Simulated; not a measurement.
# Zr₅Si₄ seen along its three axes

Zr₅Si₄, tetragonal, space group P4₁2₁2 (No. 92), with a = 7.141 Å and c = 13.062 Å. This is the relaxed structure, by r²SCAN.

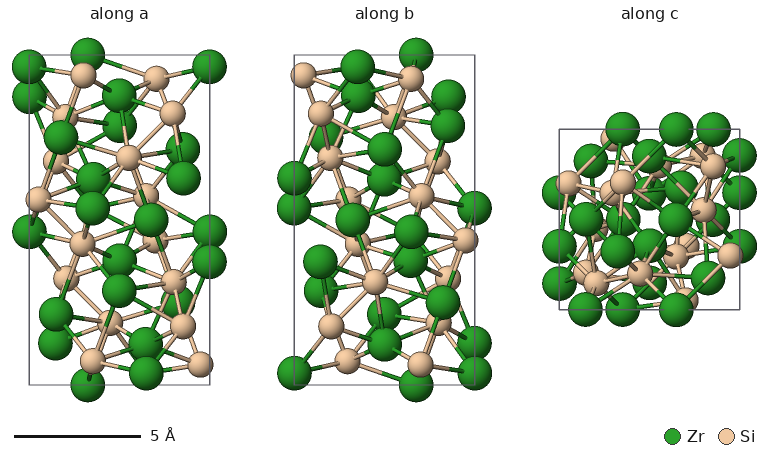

Down c the outline of the cell is a square, 7.14 Å on a side. The other two views show the cell's height c = 13.06 Å.

The structure is taken as given: this run doesn't tell whether it is the form that the compound takes at room conditions.

Measured cost: 4.1 min on 4 threads of Intel Xeon 6975P-C (Granite Rapids), shared host (cell relaxation, r2SCAN, Zr5Si4, 36 atoms, k-mesh 6×6×3, cutoff 500 eV).
